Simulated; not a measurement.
# BNH3 (quartet): trial inputs and their diagnosis at distance B1–H4 along a hydrogen transfer = 1.422 Å

2 inputs are run for BNH3 (quartet) as typed; the log has to tell whether the result can be used and what must change.

Method: the settings change from run to run; program: unnamed code, Gaussian basis.

15 further runs of the same task are left out: 6 for a known fault of the program, 1 for a mislabelled method, 7 that didn't finish, 1 set aside as unsound or not needed.

## (1) The geometry

The geometry derives from fragments relaxed apart (PBE0/def2-TZVP) and kept rigid, so it is no stationary point. A hydrogen atom is moved between rigid fragments.

5 atoms, charge 0, spin multiplicity 4.

Atoms are counted from 1 here; the program's logs count them from 0.

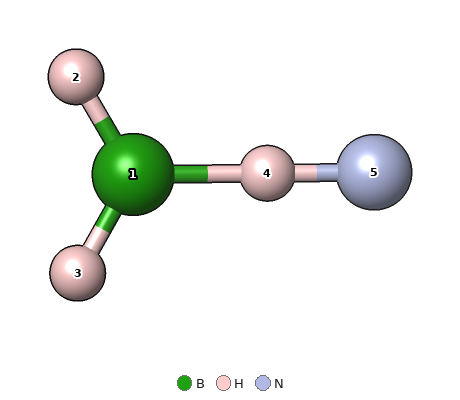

The structure; boron green, hydrogen pink, nitrogen light blue; atoms are numbered from 1 in the order of the file.

## (2) Input 1

in.yaml

```yaml
crystal:
  periodic: [false, false, false]
  atoms:
    - {symbol: B, position_ang: [-1.292654, 0.000000, 0.000000]}
    - {symbol: H, position_ang: [-1.889387, 1.033571, 0.000000]}
    - {symbol: H, position_ang: [-1.889387, -1.033571, 0.000000]}
    - {symbol: H, position_ang: [0.129346, 0.000000, 0.000000]}
    - {symbol: N, position_ang: [1.260346, 0.000000, 0.000000]}
basis:
  gaussian: {orbitals: def2-SVP}
magnetization: {spin_polarized: false, initial_magnetization: 3}
hamiltonian: {pseudopotentials: {relativity: none}}
correlation: {method: sc_nevpt2, electrons: outside_noble_gas}
```

Launch:

```
dft run in.yaml --threads 1 --pin off --events-out ev --progress --plain --max-ram 2393MiB
```

Output:

```text
Error: this correlation method needs an active space: name one as the reference
```

It took 0.03 s on 1 thread of Arm Neoverse V2, shared host.

**Diagnosis.** The run was refused. This method needs an active space and has none. Cure: add an active_space block.

## (3) Input 2

in.yaml

```yaml
crystal:
  periodic: [false, false, false]
  atoms:
    - {symbol: B, position_ang: [-0.684072, 0.000000, 0.000000]}
    - {symbol: H, position_ang: [-0.999864, 0.546966, 0.000000]}
    - {symbol: H, position_ang: [-0.999864, -0.546966, 0.000000]}
    - {symbol: H, position_ang: [0.068450, 0.000000, 0.000000]}
    - {symbol: N, position_ang: [0.666975, 0.000000, 0.000000]}
basis:
  gaussian: {orbitals: 6-31G}
magnetization: {spin_polarized: false, initial_magnetization: 3}
correlation: {active_space: {window: {electrons: 3, orbitals: 7}}}
```

Launched as before.

Output:

```text
Functional definition: HF
  name "HF"
  cite "Fock, Z. Phys. 61, 126 (1930) doi:10.1007/BF01340294"
  parent pbe
  exchange = exact_x
  correlation = 0
354 factors; integrals over basis functions are off by at most 9.4e-5 eV
mean field evaluation 1: about -2146.3206 eV, gradient 1.9e1 eV
mean field evaluation 2: about -2146.3280 eV, gradient 1.9e1 eV
mean field evaluation 4: about -2147.7758 eV, gradient 1.1e0 eV
mean field evaluation 8: about -2147.7807 eV, gradient 1.1e-2 eV
mean field -2147.78070721 eV, -78.9294851717 hartree, gradient 7.1e-7 eV, S^2 3.750000; 0 other end points of the search recorded, 0 dependent functions left out
reference -2147.78070721 eV, -78.9294851717 hartree; 9, 6 occupied and 15, 18 virtual orbitals, 354 factors
state -2147.87405845 eV, -78.9329157669 hartree
Total energy: -2147.87405845 eV, -78.9329157669 hartree
```

Wall time 0.81 s (1 thread of Arm Neoverse V2, shared host).

What is wrong: The run converged, which proves nothing about the input. The coordinates are scaled by the bohr-ångström factor. The shortest distance is 0.60 Å, against 1.13 Å in the geometry of step 1. Its energy belongs to another geometry. Fix: restore the coordinates in ångström.

## (4) Summary

| input | level | ended | cause | time |
| --- | --- | --- | --- | --- |
| 1 | 'sc_nevpt2'/def2-SVP | refused | this method needs an active space and has none | 0.03 s |
| 2 | CASSCF(3,7)/6-31G | converged | the coordinates are scaled by the bohr-ångström factor | 0.81 s |

1 refused, 1 converged. The input that converges on a wrong geometry or spin is the dangerous one: no error points at it, so geometry and ⟨S²⟩ have to be checked.
